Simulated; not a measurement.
**Run report: Li₅NbO₅, single-point calculation**

- system: Li₅NbO₅ (22 atoms in the cell)
- method: DFT r2SCAN, scalar-relativistic, plane waves, PAW, no spin polarisation

The structure derives from a Materials Project entry. It belongs to a series of runs on one base structure; here: the database's cell and atoms. Figures and captions count atoms from 1; the log counts them from 0 in places.

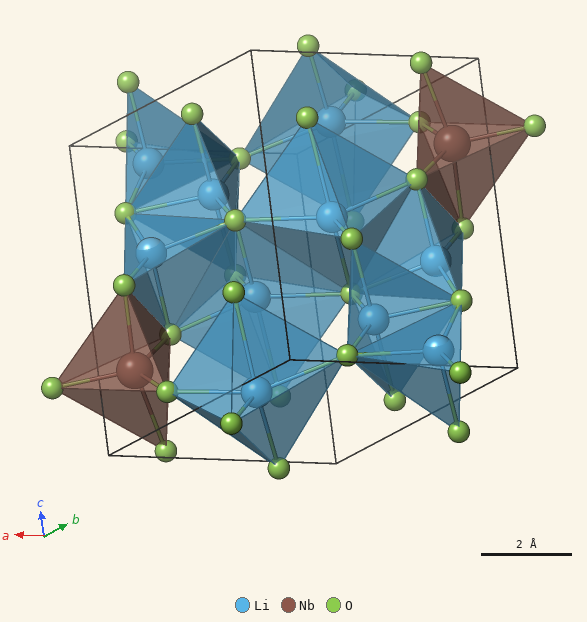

**Figure 1.** The structure as given in the input (polyhedral view of the cell of the calculation, seen at an oblique angle; polyhedra are completed across the faces of the cell).

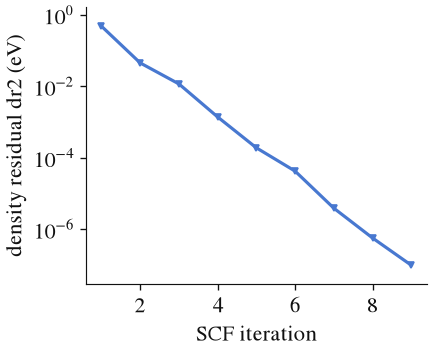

**Figure 2.** Convergence of the self-consistent field: density residual dr2 against the SCF iteration. The residual falls at every step.

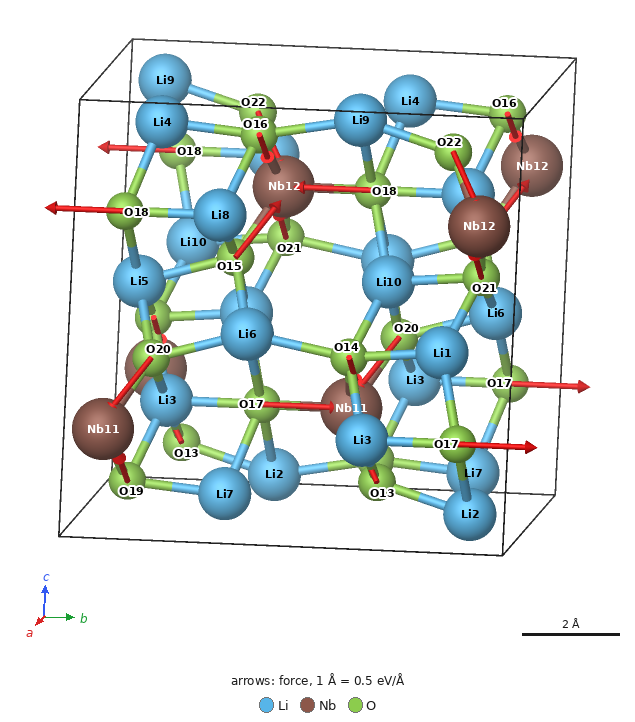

**Figure 3.** Forces on the atoms as red arrows (ball-and-stick view of the cell 2 times as large as that of the calculation, set on its symmetry axes, seen slightly off an axis; atoms are numbered from 1 in the order of the input); the smallest are left out. The largest act on O17, O18 (0.85 eV/Å); O13, O15, O20, O22 (0.82 eV/Å); O14, O16, O19, O21 (0.64 eV/Å). The geometry is not a stationary point of this energy.

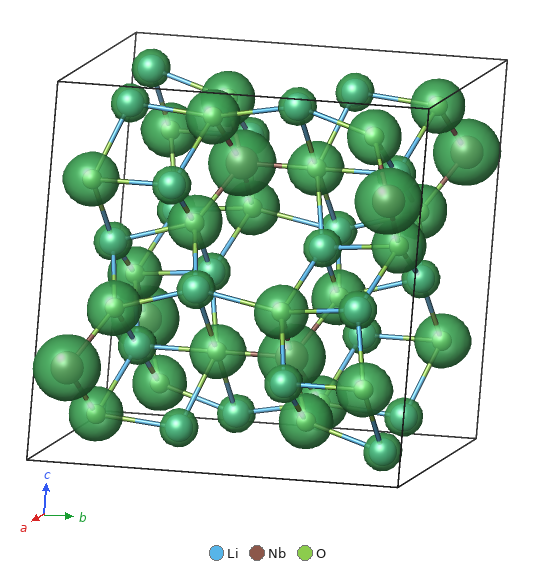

**Figure 4.** Isosurface of the valence charge density (pseudo) at 1.5 e/Å³ (green), seen slightly off an axis. Sticks mark near contacts. The outline is the cell set on symmetry axes. At this value the density breaks into separate islands; it holds about 60 % of the electrons treated as valence (semicore included). It is pinched off along the Nb–O (1.89 Å), Li–O (1.94 Å), Li–O (2.01 Å) and Nb–O (2.04 Å) contacts. On the grid the lowest density along these lines, outside the cores, is 1.1 e/Å³ (Nb–O, 1.89 Å), 0.3 e/Å³ (Li–O, 1.94 Å), 0.27 e/Å³ (Li–O, 2.01 Å) and 0.78 e/Å³ (Nb–O, 2.04 Å). Core electrons are frozen (PAW), so the fields are smoothed inside the atomic spheres.

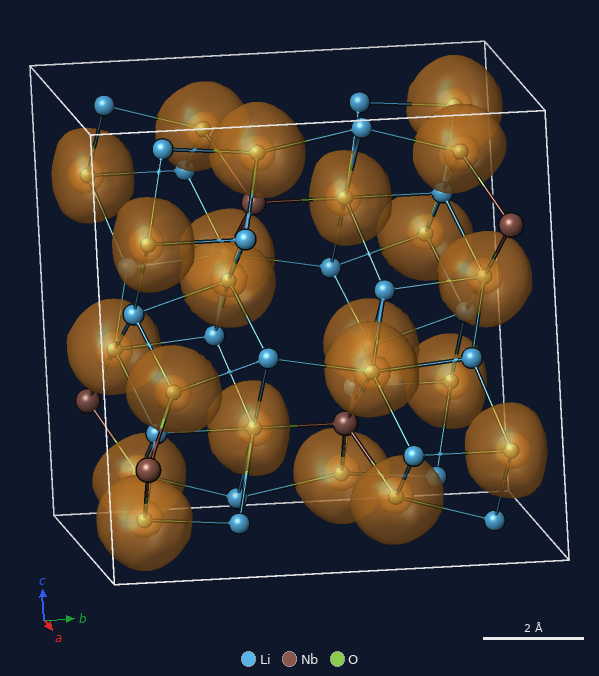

**Figure 5.** Isosurface of the electron localisation function at 0.7 (orange), seen slightly off an axis. Core shells and regions of very low density are left out. Sticks mark near contacts. The outline is the cell set on symmetry axes. Along the contacts the grid gives the following. Nb–O (1.89 Å): the ELF peaks at about 0.80 in the valence shell of O, 0.6 Å from its nucleus, and drops to about 0.30 between the two atoms. Li–O (1.94 Å): the ELF is about 0.60 at the midpoint.

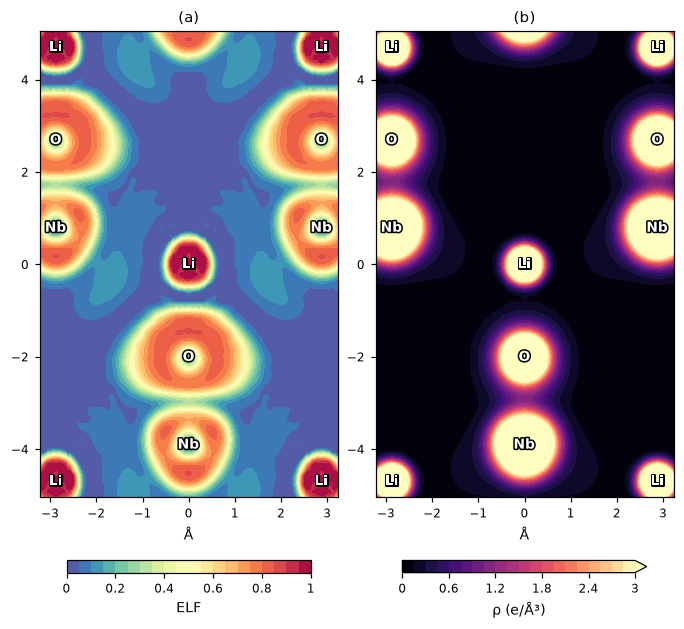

**Figure 6.** (a) ELF; (b) valence electron density on the (001) plane of the conventional cell. The section cuts through Li, Nb and O sites. Nb–O (1.89 Å): ρ is about 1.2 e/Å³ halfway; the ELF peaks at about 0.80 in the valence shell of O, 0.6 Å from its nucleus, and drops to about 0.30 between the two atoms. Li–O (2.01 Å): ρ at the midpoint is about 0.31 e/Å³; the ELF is about 0.55 at the midpoint. Away from the nuclei the density in this plane falls to 0.005 e/Å³ at its lowest. The strong features right at Li and Nb lie inside the PAW spheres (semicore, d or f shells) and say nothing about bonding.

These pictures come from the run below.

**Input file**
```yaml
crystal:
  lattice:
    - [2.876476, -4.697319, 0.0]
    - [2.876476, 4.697319, 0.0]
    - [-2.281999, 0.0, 8.80098]
  atoms:
    - { symbol: Li, position: [0.041444, 0.69578, 0.438748] }
    - { symbol: Li, position: [0.776673, 0.544881, 0.042269] }
    - { symbol: Li, position: [0.327982, 0.672018, 0.25] }
    - { symbol: Li, position: [0.69578, 0.041444, 0.938748] }
    - { symbol: Li, position: [0.544881, 0.776673, 0.542269] }
    - { symbol: Li, position: [0.455119, 0.223327, 0.457731] }
    - { symbol: Li, position: [0.30422, 0.958556, 0.061252] }
    - { symbol: Li, position: [0.672018, 0.327982, 0.75] }
    - { symbol: Li, position: [0.223327, 0.455119, 0.957731] }
    - { symbol: Li, position: [0.958556, 0.30422, 0.561252] }
    - { symbol: Nb, position: [0.912166, 0.087834, 0.25] }
    - { symbol: Nb, position: [0.087834, 0.912166, 0.75] }
    - { symbol: O, position: [0.98376, 0.326171, 0.105487] }
    - { symbol: O, position: [0.203262, 0.429182, 0.411377] }
    - { symbol: O, position: [0.326171, 0.98376, 0.605487] }
    - { symbol: O, position: [0.429182, 0.203262, 0.911377] }
    - { symbol: O, position: [0.113661, 0.886339, 0.25] }
    - { symbol: O, position: [0.886339, 0.113661, 0.75] }
    - { symbol: O, position: [0.570818, 0.796738, 0.088623] }
    - { symbol: O, position: [0.673829, 0.01624, 0.394513] }
    - { symbol: O, position: [0.796738, 0.570818, 0.588623] }
    - { symbol: O, position: [0.01624, 0.673829, 0.894513] }
basis:
  ecutwfc: 500
kpoints:
  mp_grid: { grid: [6, 6, 4] }
hamiltonian:
  xc: r2scan
scf:
  occupations: { method: gaussian, width: 0.02 }
output:
  forces: true
  stress: true
  eigenvalues: true
  populations: true
  write_density: true
  write_potential: true
  elf: true
  volumetric_format: npy
```

Launch command:
```bash
dft run input.yaml --threads 4 --pin off --max-ram 10240MiB --backend cpu --events-out ev --progress --plain --runs-dir out
```

**Log**
```
Engine: dft, x86_64-unknown-linux-gnu
Pseudopotentials: kind: paw
Pseudopotential: Li, paw, valence charge 3, recommended cutoff 500 eV (meta_gga), Li.paw
Pseudopotential: Nb, paw, valence charge 13, recommended cutoff 500 eV (meta_gga), Nb.paw
Pseudopotential: O, paw, valence charge 6, recommended cutoff 500 eV (meta_gga), O.paw
Functional definition: r2SCAN
  parameter k0 = 0.174
  parameter k1 = 0.065
  parameter a1 = 4.9479
  exchange = r2scan_x(k0 = k0, k1 = k1, a1 = a1)
  correlation = r2scan_c
Crystal: 22 atoms, lattice volume = 237.833 Å³
Basis set: ecut = 500 eV, 6039 PW (Γ), exchange–correlation on 180×180×288 points (64 copies of the dense FFT grid, shifted against one another)
Bands: 80, of which v1, the nominal top of the filled ones, is band 58 counted from 1 (57 counted from 0)
Symmetry: 4 space group operations
Space group: C2/c (ITA 15), of the structure as read, at distance tolerance 6.2e-5 Å
k-points: 47 of 144
Non-local potential: Li, projectors of the file, l = 0: 3, l = 1: 2, l = 2: 1
Non-local potential: Nb, projectors of the file, l = 0: 3, l = 1: 2, l = 2: 2, l = 3: 1
Non-local potential: O, projectors of the file, l = 0: 2, l = 1: 2, l = 2: 1
PAW form: soft (Blöchl's): semilocal exchange-correlation on the pseudo side does not see the compensation charge
PAW frozen core: Nb, regenerated for the run's functional (the file was generated under x = pbe(κ = 0.804, μ = 0.2195149727645171), c = pbe(β = 0.06672455060314922))
PAW frozen core: O, regenerated for the run's functional (the file was generated under x = pbe(κ = 0.804, μ = 0.2195149727645171), c = pbe(β = 0.06672455060314922))
PAW one-centre angular grid: Li, 302 points (default); XC on 327 of its mesh's 2665 points in the sphere
PAW one-centre angular grid: Nb, 590 points (default); XC on 160 Gauss nodes
PAW one-centre angular grid: O, 302 points (default); XC on 160 Gauss nodes
Initial density: superposition of atomic densities (neutral atoms: chi_scale 0, normalization atom), corrected by the library's trained network
Initial wavefunctions: pseudopotential atomic-orbital guess
Functional: x = r2scan, c = r2scan; τ floored in thin density (d = 2e-4 eV/Å³)
SCF iter   1: F=—  HF=-16891.273312 eV  |F-HF|=—  |Δ(HF+E_count)|=         —  Δρ=1.16e-2  dr2=4.83e-1  dr2_τ=7.63e-1  ethr=1.77e-3  ⟨swp⟩=6.0  Hψ=14479  notcnv=0  defer=133
preconditioner: auto → Resta (q_TF=auto, 2.421 Å⁻¹)  ε∞=3.5  [insulator: Δε(μ)=4.512 eV  Ē_g=13.681 eV  σ=0.020 eV  W_gap=1.00  n_scr=54 (ndim 8)  ℏωp=21.5 eV  f_vac=0.087  D(μ)=0.00/eV (n_scr^D=0)  ε∞_Penn≈3.5]
SCF iter   2: F=—  HF=-16891.655525 eV  |F-HF|=—  |Δ(HF+E_count)|=   3.82e-1  Δρ=6.52e-3  dr2=4.53e-2  dr2_τ=3.10e-2  ethr=4.16e-4  ⟨swp⟩=2.4  Hψ=6587  notcnv=0  defer=673
SCF iter   3: F=—  HF=-16891.653527 eV  |F-HF|=—  |Δ(HF+E_count)|=   2.00e-3  Δρ=2.82e-3  dr2=1.17e-2  dr2_τ=8.00e-4  ethr=3.90e-5  ⟨swp⟩=2.0  Hψ=5328  notcnv=0  defer=673
SCF iter   4: F=—  HF=-16891.653246 eV  |F-HF|=—  |Δ(HF+E_count)|=   2.81e-4  Δρ=9.46e-4  dr2=1.39e-3  dr2_τ=1.97e-4  ethr=1.01e-5  ⟨swp⟩=2.4  Hψ=4849  notcnv=0  defer=673
SCF iter   5: F=—  HF=-16891.653226 eV  |F-HF|=—  |Δ(HF+E_count)|=   2.04e-5  Δρ=2.89e-4  dr2=1.90e-4  dr2_τ=2.38e-5  ethr=1.20e-6  ⟨swp⟩=2.0  Hψ=5210  notcnv=0  defer=673
SCF iter   6: F=—  HF=-16891.653259 eV  |F-HF|=—  |Δ(HF+E_count)|=   3.31e-5  Δρ=1.17e-4  dr2=4.23e-5  dr2_τ=2.65e-6  ethr=1.64e-7  ⟨swp⟩=2.0  Hψ=4774  notcnv=0  defer=673
SCF iter   7: F=—  HF=-16891.653491 eV  |F-HF|=—  |Δ(HF+E_count)|=   2.32e-4  Δρ=2.78e-5  dr2=3.88e-6  dr2_τ=1.38e-7  ethr=3.64e-8  ⟨swp⟩=2.1  Hψ=4233  notcnv=0  defer=673
SCF iter   8: F=—  HF=-16891.653493 eV  |F-HF|=—  |Δ(HF+E_count)|=   1.93e-6  Δρ=1.57e-5  dr2=5.68e-7  dr2_τ=5.53e-8  ethr=3.34e-9  ⟨swp⟩=2.0  Hψ=4485  notcnv=0  defer=673
SCF iter   9: F=-16891.653493 eV  HF=-16891.653493 eV  |F-HF|=5.91e-8  |Δ(HF+E_count)|=   3.90e-8  Δρ=6.89e-6  dr2=9.81e-8  dr2_τ=1.37e-8  ethr=8.62e-11  ⟨swp⟩=15.6  Hψ=26302  notcnv=0
SCF 1 converged in 9 iterations: F = -16891.653493 eV  dr2 = 9.81e-8
  greatest PAW one-centre occupation: 1.001 electrons in one spin orbital (limit 2), on the Nb atom at site 11 (counted from 0), in its partial waves of l = 0
SCF converged after 9 iterations
Free energy (F): -16891.653493 eV
Harris-Foulkes:  -16891.653493 eV  (|F-HF|=5.91e-8)
Internal energy: -16891.653493 eV  (E = F + TS)
E sigma→0 (E₀):  -16891.653493 eV
Fermi energy:    5.786043 eV
--- Per-component energies (eV) ---
  E_band       = -1507.156816
  E_kinetic    = 2773.330263
  E_local      = -7918.524991  (includes V_loc(G=0)·N_el)
  E_nonlocal   = 369.714680
  E_hartree    = 2796.190027
  E_xc         = -1186.662748
  E_vxc        = -1695.224494  (∫ρ·V_xc dr)
  E_paw        = -7993.800296  (= ΣΔE_a)
  E_vpaw       = -739.102553  (= ΣTr[D̂ρ^β])
  E_aug_tail   = 0.009237  (compensation charges beyond the density's cutoff)
  E_vtau       = 110.270276  (kinetic-family band-sum trace: ∫τ·v_τ [+ j·A + Jᵃ·Aᵃ] dr)
  E_ewald      = -5731.205394
  E_core_change = -0.704271  (= ΣΔE_core)
  E_smearing   = -0.000000  (= −TS)
  E_closure    = -0.000000  (closes the sum)
  Σ components = -16891.653493   (vs F -16891.653493, Δ=0.00e0)
--- Forces (eV/Å), atoms counted from 1 ---
  atom   1  Li     0.09676738    -0.06402390     0.11267352
  atom   2  Li    -0.01733973     0.00267396    -0.05559011
  atom   3  Li     0.00000000    -0.00681140     0.00000000
  atom   4  Li     0.09676738     0.06402390     0.11267352
  atom   5  Li    -0.01733973    -0.00267396    -0.05559011
  atom   6  Li     0.01733973     0.00267396     0.05559011
  atom   7  Li    -0.09676738    -0.06402390    -0.11267352
  atom   8  Li     0.00000000     0.00681140     0.00000000
  atom   9  Li     0.01733973    -0.00267396     0.05559011
  atom  10  Li    -0.09676738     0.06402390    -0.11267352
  atom  11  Nb     0.00000000     0.01432070     0.00000000
  atom  12  Nb     0.00000000    -0.01432070     0.00000000
  atom  13  O     -0.51354292    -0.38540903     0.51424490
  atom  14  O     -0.48851515    -0.01148026    -0.40569847
  atom  15  O     -0.51354292     0.38540903     0.51424490
  atom  16  O     -0.48851515     0.01148026    -0.40569847
  atom  17  O      0.00000000     0.85206563     0.00000000
  atom  18  O      0.00000000    -0.85206563     0.00000000
  atom  19  O      0.48851515    -0.01148026     0.40569847
  atom  20  O      0.51354292    -0.38540903    -0.51424490
  atom  21  O      0.48851515     0.01148026     0.40569847
  atom  22  O      0.51354292     0.38540903    -0.51424490
  max |Σ_I F_I| component: 1.11e-16 eV/Å
--- Stress (GPa, compression-positive) ---
       -6.439150       0.000000       0.176298
        0.000000      -5.715394       0.000000
        0.176298       0.000000      -6.377413
  P = ⅓ Tr σ = -6.1773 GPa (-61.773 kbar)
--- Band table (eV; the first three rows and the last of 47) ---
  k-point 0: bands = ["-52.2462", "-52.2461", "-40.6764", "-40.6753", "-40.6430", "-40.6419", "-40.4030", "-40.4012", "-40.3882", "-40.3873", "-40.3069", "-40.3058", "-27.8420", "-27.8418", "-27.7585", "-27.7566", "-27.5989", "-27.5988", "-13.8721", "-13.7160", "-13.2438", "-13.1450", "-13.0250", "-13.0138", "-12.9998", "-12.8066", "-12.6310", "-12.5204", "-0.0975", "0.0306", "0.1967", "0.2678", "0.3473", "0.4056", "0.5953", "0.6179", "0.6689", "0.9682", "1.0771", "1.3214", "1.4763", "1.5222", "1.6958", "1.8033", "2.0665", "2.0931", "2.3698", "2.5168", "2.6290", "2.8213", "2.9533", "2.9732", "3.1617", "3.1885", "3.2419", "3.4706", "3.5697", "3.5758", "7.9458", "8.0460", "8.2335", "8.3810", "8.4487", "8.7119", "9.2677", "9.5994", "10.1335", "10.4367", "11.5267", "12.1247", "12.3573", "12.7328", "13.1770", "13.5184", "14.0871", "14.2833", "15.0625", "15.3632", "15.4721", "15.4795"]
  k-point 1: bands = ["-52.2462", "-52.2461", "-40.6763", "-40.6755", "-40.6428", "-40.6420", "-40.4027", "-40.4015", "-40.3880", "-40.3874", "-40.3068", "-40.3060", "-27.8419", "-27.8418", "-27.7583", "-27.7569", "-27.5989", "-27.5988", "-13.8515", "-13.7414", "-13.2352", "-13.1739", "-13.0271", "-13.0227", "-12.9466", "-12.8222", "-12.6154", "-12.5374", "-0.0597", "0.0808", "0.2177", "0.2492", "0.2915", "0.3843", "0.5398", "0.6430", "0.7188", "0.9185", "1.0536", "1.1668", "1.4295", "1.7219", "1.7431", "1.8800", "2.0884", "2.1009", "2.3163", "2.4706", "2.6391", "2.8030", "2.8940", "3.1154", "3.1183", "3.1698", "3.2241", "3.4448", "3.5254", "3.6240", "8.0573", "8.0961", "8.2484", "8.3480", "8.4344", "8.6478", "9.3084", "9.5364", "10.1688", "10.3781", "11.6310", "11.9204", "12.3417", "12.4234", "13.3787", "13.6389", "14.1703", "14.4365", "15.1342", "15.2724", "15.5065", "15.5602"]
  k-point 2: bands = ["-52.2462", "-52.2462", "-40.6759", "-40.6759", "-40.6424", "-40.6424", "-40.4021", "-40.4021", "-40.3877", "-40.3877", "-40.3064", "-40.3064", "-27.8419", "-27.8419", "-27.7576", "-27.7576", "-27.5989", "-27.5989", "-13.7989", "-13.7989", "-13.2111", "-13.2111", "-13.0284", "-13.0284", "-12.8712", "-12.8712", "-12.5772", "-12.5772", "0.0579", "0.0579", "0.1948", "0.1948", "0.3355", "0.3355", "0.6153", "0.6153", "0.7608", "0.7608", "1.0476", "1.0476", "1.6234", "1.6234", "1.8862", "1.8862", "2.1045", "2.1045", "2.3507", "2.3507", "2.7251", "2.7251", "2.9865", "2.9865", "3.1546", "3.1546", "3.3029", "3.3029", "3.6031", "3.6031", "8.1760", "8.1760", "8.2851", "8.2851", "8.4885", "8.4885", "9.4118", "9.4118", "10.2583", "10.2583", "11.8143", "11.8143", "12.1741", "12.1741", "13.6296", "13.6296", "14.4241", "14.4241", "15.1804", "15.1804", "15.6002", "15.6002"]
  k-point 46: bands = ["-52.2462", "-52.2462", "-40.6752", "-40.6752", "-40.6428", "-40.6428", "-40.3959", "-40.3959", "-40.3943", "-40.3943", "-40.3064", "-40.3064", "-27.8431", "-27.8431", "-27.7577", "-27.7577", "-27.5990", "-27.5990", "-13.5839", "-13.5839", "-13.4138", "-13.4138", "-13.0231", "-13.0231", "-12.8820", "-12.8820", "-12.5848", "-12.5848", "-0.1247", "-0.1247", "0.2500", "0.2500", "0.3838", "0.3838", "0.5744", "0.5744", "0.7909", "0.7909", "1.2460", "1.2460", "1.4477", "1.4477", "1.7155", "1.7155", "2.0706", "2.0706", "2.5013", "2.5013", "2.8174", "2.8174", "2.9048", "2.9048", "3.0951", "3.0951", "3.3880", "3.3880", "3.6237", "3.6237", "8.1784", "8.1784", "8.3776", "8.3776", "9.1965", "9.1965", "9.4866", "9.4866", "10.5687", "10.5687", "11.5177", "11.5177", "12.0787", "12.0787", "13.3791", "13.3791", "13.6310", "13.6310", "14.5617", "14.5617", "15.3765", "15.3765"]
--- Löwdin populations: 22 sites ---
  site symbol       q [e]
     0     Li      2.2451
     1     Li      2.2455
     2     Li      2.2476
     3     Li      2.2451
     4     Li      2.2455
     5     Li      2.2455
     6     Li      2.2451
     7     Li      2.2476
     8     Li      2.2455
     9     Li      2.2451
    10     Nb     11.5037
    11     Nb     11.5037
    12      O      6.9309
    13      O      7.0332
    14      O      6.9309
    15      O      7.0332
    16      O      6.8680
    17      O      6.8680
    18      O      7.0332
    19      O      6.9309
    20      O      7.0332
    21      O      6.9309
  spilling = 0.008119 (of n_electrons = 116.000000)
```

**Summary**

```tsv
quantity	value
outcome	converged
space group (tolerance 0.01 Å)	C2/c (15)
electrons treated	116
free energy	−16891.6535 eV
Fermi energy	5.786 eV
gap on the k-point mesh	4.32 eV
pressure	−6.18 GPa
largest force (length of the vector)	0.852 eV/Å
hardware	4 threads of Intel Xeon @ 2.50GHz (Skylake/Cascade Lake), 189 GiB of memory available, shared host
wall time	79 s (CPU time 4.8 min)
peak memory	1.9 GiB
```

**Remarks**

The cell is under a tension of 6.2 GPa at this level, so it is not at its equilibrium volume.
